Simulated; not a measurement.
# Single-point calculation of CH$_{4}$AlClO

- system: CH$_{4}$AlClO
- method: RKS PBE0-D4/def2-TZVPP

The geometry is the reactant side of a reaction. The reaction was set up to form C2–H4 and to break Al1–C2 and O3–H4 (atoms counted from 1 in the order of the input); sticks are drawn by distance alone. The geometry comes from this level: PBE0-D4/def2-TZVP.

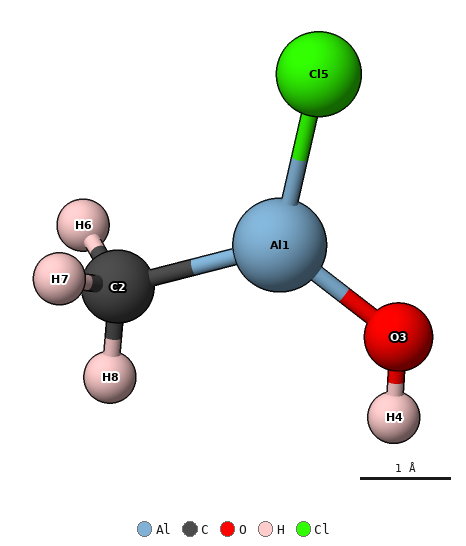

The input geometry (ball-and-stick view, seen at a tilt; atoms are numbered from 1 in the order of the input). Sticks mark near contacts. Bond lengths as drawn: Al–C 1.94 Å, Al–Cl 2.09 Å, Al–O 1.69 Å, C–H 1.09 Å and H–O 0.96 Å.

### Input
```yaml
crystal:
  periodic: [false, false, false]
  atoms:
    - {symbol: Al, position_ang: [-0.502976, 0.637124, -0.072300]}
    - {symbol: C, position_ang: [0.839033, -0.615519, 0.543034]}
    - {symbol: O, position_ang: [-1.432726, 0.463840, -1.472795]}
    - {symbol: H, position_ang: [-1.360266, -0.280624, -2.067142]}
    - {symbol: Cl, position_ang: [-0.895409, 2.377018, 1.025209]}
    - {symbol: H, position_ang: [0.609512, -0.956247, 1.556712]}
    - {symbol: H, position_ang: [1.819253, -0.131888, 0.588156]}
    - {symbol: H, position_ang: [0.923481, -1.493705, -0.100774]}
basis:
  gaussian: {orbitals: def2-TZVPP}
hamiltonian: {xc: pbe0, dispersion: d4}
output: {orbitals: {seedname: orbitals}}
```

Hardware: 4 threads of Arm Neoverse V1, 23 GiB of memory available, shared host.

Launch command:
```bash
dft run in.yaml --threads 4 --pin off --events-out ev --progress --plain --max-ram 9574MiB
```

### Log
```
Functional definition: PBE0
  name "PBE0"
  cite "Adamo & Barone, J. Chem. Phys. 110, 6158 (1999) doi:10.1063/1.478522"
  cite "Perdew, Burke & Ernzerhof, Phys. Rev. Lett. 77, 3865 (1996) doi:10.1103/PhysRevLett.77.3865"
  parent pbe
  parameter a = 0.25
  parameter kappa = 0.804
  parameter beta = 0.06672455060314922
  exchange = (1 - a)*pbe_x(kappa = kappa, mu = beta*pi^2/3) + a*exact_x
  correlation = pbe_c(beta = beta)
1192 factors; their error is unknown
mean field evaluation 1: about -22253.3963 eV, gradient 7.5e1 eV
mean field evaluation 2: about -22240.1351 eV, gradient 1.1e2 eV
mean field evaluation 4: about -22263.8405 eV, gradient 5.1e0 eV
mean field evaluation 8: about -22263.9014 eV, gradient 6.2e-2 eV
mean field evaluation 16: about -22263.9453 eV, gradient 8.6e-5 eV
mean field -22263.94529270 eV, -818.1848984624 hartree, gradient 8.6e-5 eV, S^2 0.000000; 0 other end points of the search recorded, 0 dependent functions left out
reference -22263.94532419 eV, -818.1848996199 hartree; 24, 24 occupied and 178, 178 virtual orbitals, 1192 factors
Total energy: -22264.06805090 eV, -818.1894097431 hartree
```

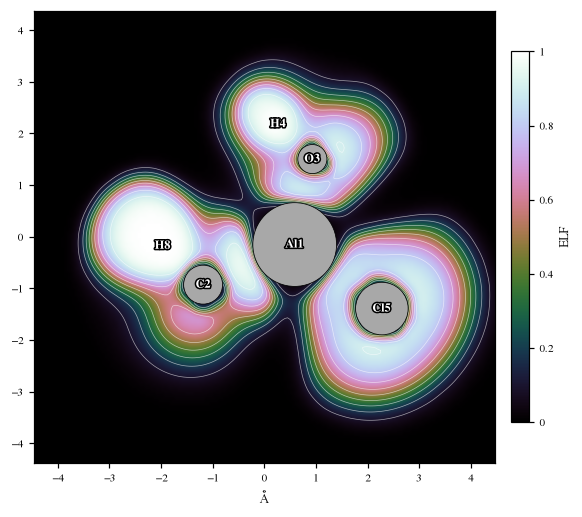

ELF on the plane of atoms C2, Al1 and Cl5. Grey discs, where drawn, cover atomic cores. The section cuts through Al, C, O, H and Cl sites. Al–O (1.69 Å): the ELF peaks at about 0.85 in the valence shell of O, 0.6 Å from its nucleus, and is about 0.45 at the midpoint. C–Al (1.94 Å): the ELF peaks at about 0.95 between the atoms, which marks a polar covalent bond. Al–Cl (2.09 Å): the ELF peaks at about 0.85 in the valence shell of Cl, 0.9 Å from its nucleus, and is about 0.80 at the midpoint. O–H (0.96 Å): the ELF climbs to about 1 towards the hydrogen, as it does in any bond to H (a covalent bond by its length). C–H (1.09 Å): the ELF climbs to about 1 towards the hydrogen; a covalent bond by its length.

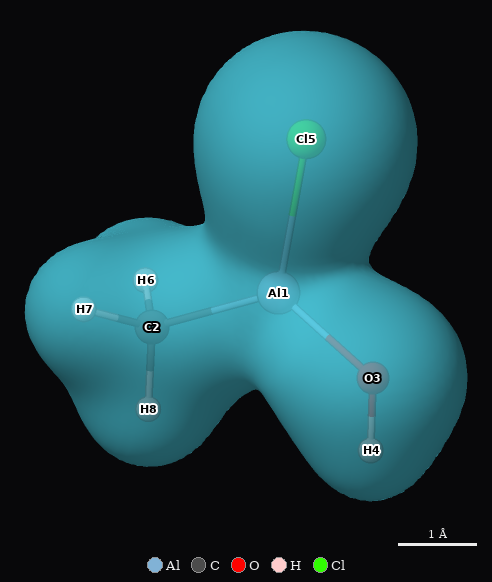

Isosurface of the electron density at 0.1 e/Å³ (cyan), seen at a tilt. At this value the surface is in one piece. On the grid the lowest density along these lines, outside the cores, is 0.79 e/Å³ (Al–O, 1.69 Å), 0.64 e/Å³ (C–Al, 1.94 Å), 0.55 e/Å³ (Al–Cl, 2.09 Å) and 2.5 e/Å³ (O–H, 0.96 Å).

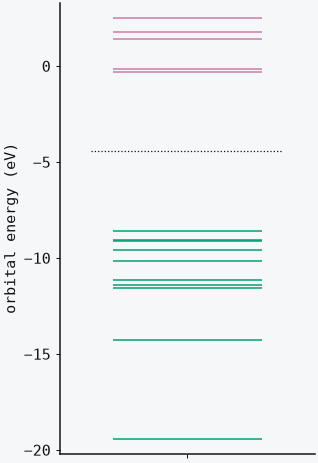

Orbital energies near the frontier; the dotted line parts filled from empty levels, and levels within 0.02 eV of each other stand side by side. Highest filled −8.59 eV, lowest empty −0.31 eV, 8.28 eV apart.

### Key numbers

- outcome: converged
- total energy: −22264.0681 eV
- mean-field energy: −22263.9453 eV
- dispersion energy: −0.1227 eV
- SCF solution under orbital rotations: stable
- HOMO: −8.59 eV
- LUMO: −0.31 eV
- wall time: 2.2 s (CPU time 7.6 s)
- peak memory: 0.42 GiB
